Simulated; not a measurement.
# TiO₂: infrared and Raman lines

Rutile (TiO₂) in the tetragonal space group P4₂/mnm; a = 4.545 Å and c = 2.918 Å. Zone-centre modes computed with LDA by linear response (a plane-wave cutoff of 1143 eV and 6 × 6 × 8 k-points). Each line is drawn with a width of 6 cm⁻¹, chosen for the plot; the lines are those of transverse modes, and the longitudinal ones of polar modes lie higher.

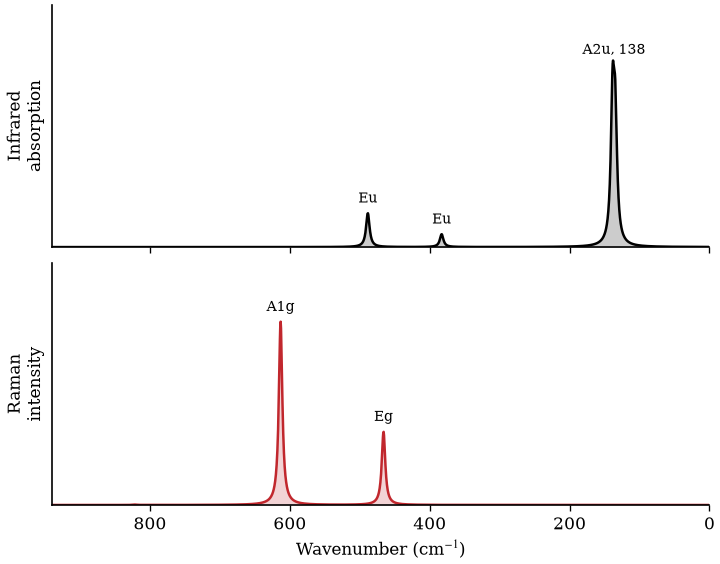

Of the 18 modes at the zone centre three are acoustic. The other 15 lie at 11 frequencies. In the infrared spectrum the mode at 138.5 cm⁻¹ is the strongest. In the Raman spectrum the A1g mode at 613.2 cm⁻¹ stands out. The crystal has a centre of inversion, so no mode shows in both spectra. The modes at 102, 137, 394 and 421 cm⁻¹ have next to no strength in either spectrum.

```
frequency (cm⁻¹)  modes  infrared (strongest = 100)  Raman (strongest = 100)
           102.1      1                           0                        0
           134.7      1                          81                        0
           137.2      1                           0                        0
           138.5      2                         100                        0
           382.9      2                         9.2                        0
           394.0      1                           0                        0
           421.1      1                           0                        0
           466.0      2                           0                       40
           488.5      2                          24                        0
           613.2      1                           0                      100
           821.0      1                           0                      0.2
```

The lowest polar modes of TiO₂ at the zone centre depend strongly on volume, functional and k-points, so their values here are no measure of the real ones.

The run (DFPT phonons and Raman tensors, LDA, TiO2, 6 atoms, k-mesh 6×6×8, cutoff 1142.9 eV) took 23 min on 4 threads of Arm Neoverse N1, shared host.
